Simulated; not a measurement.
# Monolayer 1T-SnO₂ as photoemission might map it

A single sheet of 1T-SnO₂, cut from the crystal (space group P6₃/mmc), with relaxed atoms (a = 3.231 Å in the plane). On the left, the states along lines of the zone; on the right, cuts at fixed wave vector, each scaled to its own maximum. Calculated with the LDA functional (a plane-wave cutoff of 420 eV and 12 × 12 × 1 k-points). Zero is the highest filled state on the path.

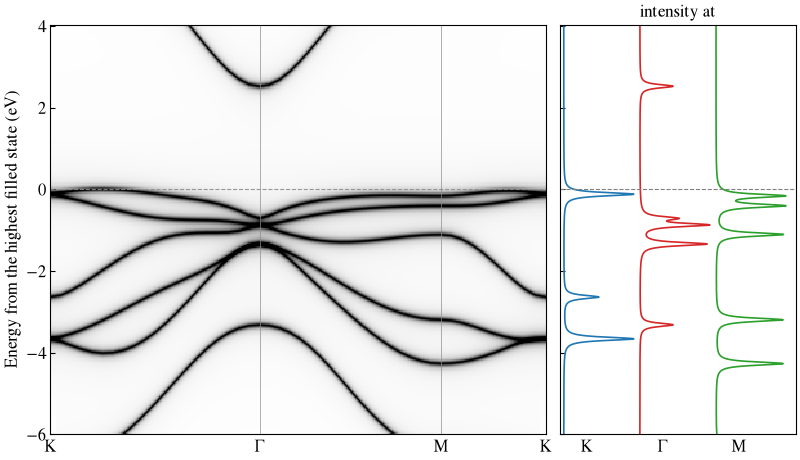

The highest filled state on the path lies between K and Γ, about 25 % of the way from K, the lowest empty one at Γ: an indirect gap of 2.52 eV, with 3.20 eV for the smallest vertical step, between Γ and K, about 5 % of the way from Γ. The curve at M has its uppermost filled peaks at −0.16, −0.40 and −1.11 eV.

For this picture levels are drawn 100 meV wide (full width at half height), and joined by number between the computed points, so a crossing can look like a narrow gap; dark means much weight. The map holds no matrix elements and no lifetime beyond the drawn width, so a measured spectrum would differ in brightness. Photoemission itself sees only the part below zero. SnO₂ itself normally takes another structure. Gaps from this functional are too small as a rule. Spin–orbit coupling is left out.

Run time: 1.8 s on 8 threads of Intel Xeon Platinum 8581C at 2.10GHz (Emerald Rapids), shared host (SCF, states at listed k-points, fields at the nuclei and DOS, LDA, SnO2, 3 atoms, k-mesh 12×12×1, cutoff 420 eV).
